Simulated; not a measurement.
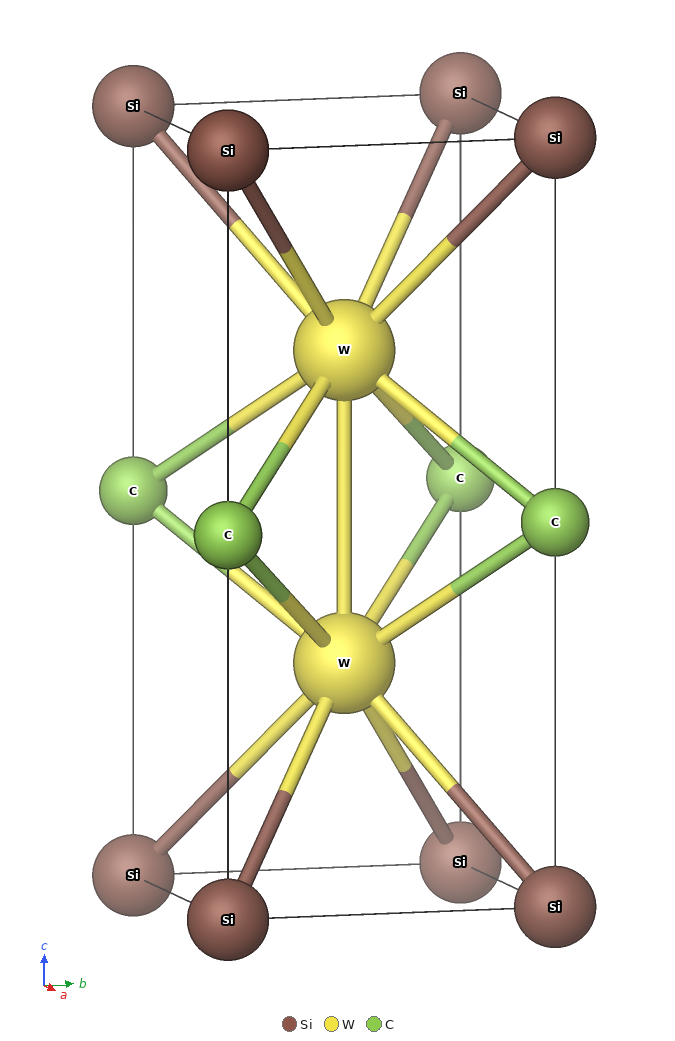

Shown here is a ball-and-stick view of the crystal, taken slightly off an axis. Thin lines show the conventional unit cell, with boundary atoms drawn in all their periodic places. Cell: a = 2.79 Å, b = 2.79 Å, c = 6.36 Å, α = 90.00°, β = 90.00°, γ = 90.00°.

The structure was taken from a structure type filled with these elements by a generator (whether the compound takes this form wasn't checked). Earlier steps of the study, as a rule a relaxation of our own, may have changed the cell and positions, so they can lie some per cent off the listed ones. The program was used for an electronic-structure calculation on it.

Question: What can be read from this drawing?

Answer: Its composition is SiW$_{2}$C. Space group: P4/mmm (No. 123). Lattice: primitive tetragonal. One cell contains 1 Si, 2 W, 1 C, 4 atoms in all. Coordination numbers (contacts within bonding distance): Si 8, W 13 and C 8.

All computed values are from DFT PBE, scalar-relativistic, plane waves, PAW. Settings: a kinetic-energy cutoff of 420 eV, k-points on a 16×16×8 grid, Gaussian smearing of 0.1 eV, no spin polarisation.

Question: How large a gap does the method give, if there is one?

Answer: A metal: bands cross the Fermi level.

Question: How charged are the atoms, by the Bader scheme?

Answer: Si -0.25 e; W +0.77 e; C -1.29 e.

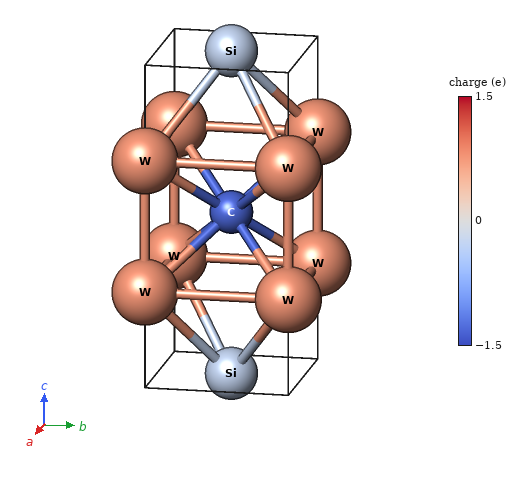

The atoms coloured by those charges. The run's cell of 4 atoms is drawn, so axes and origin can differ from the first picture.

Question: Do the forces and the stress vanish for this geometry?

Answer: Yes. All forces vanish to within 0.01 eV/Å. The pressure is 0.0 GPa, close to zero.

Time and hardware: the PBE single point behind this (4 atoms in its input) took 2.4 min (wall time) on one thread of Intel Xeon at 2.5 GHz (Skylake/Cascade Lake), with a peak memory of 0.62 GiB. Launch command: `dft run input.yaml --threads 1 --pin off --max-ram 2560MiB --backend cpu --events-out ev --progress --plain --runs-dir out`. The host was shared with other jobs. The program was a development build.
